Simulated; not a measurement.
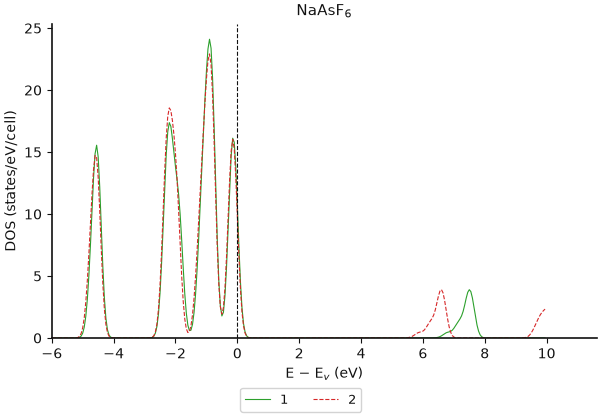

Total densities of states of NaAsF6, space group Fm-3m (No. 225), 8 atoms in the cell, by two methods on the same cell. The curves are built from the levels of the k mesh with Gaussians 0.3 eV wide, which also blur the band edges. Each is counted from its own valence-band top.

Q: Which curve is which? The methods: r2SCAN, PBE+SOC.

A: 1 is r2SCAN; 2 is PBE+SOC. r2SCAN gives a gap of 6.55 eV and PBE+SOC gives a gap of 5.63 eV.

Settings. r2SCAN: DFT, r2SCAN, plane waves, PAW, no spin polarisation, 6×6×6 k mesh, 500 eV cutoff. PBE+SOC: DFT, PBE with spin-orbit coupling, plane waves, PAW, 6×6×6 k mesh, 420 eV cutoff.

Of two timed runs behind this (inputs of 8 atoms), the shorter took 3.3 s of wall time and the longer 11 s, on 4 threads of Arm Neoverse V2. Among them: r2SCAN single point, 3.3 s. The hosts were shared, and the program was a development build.
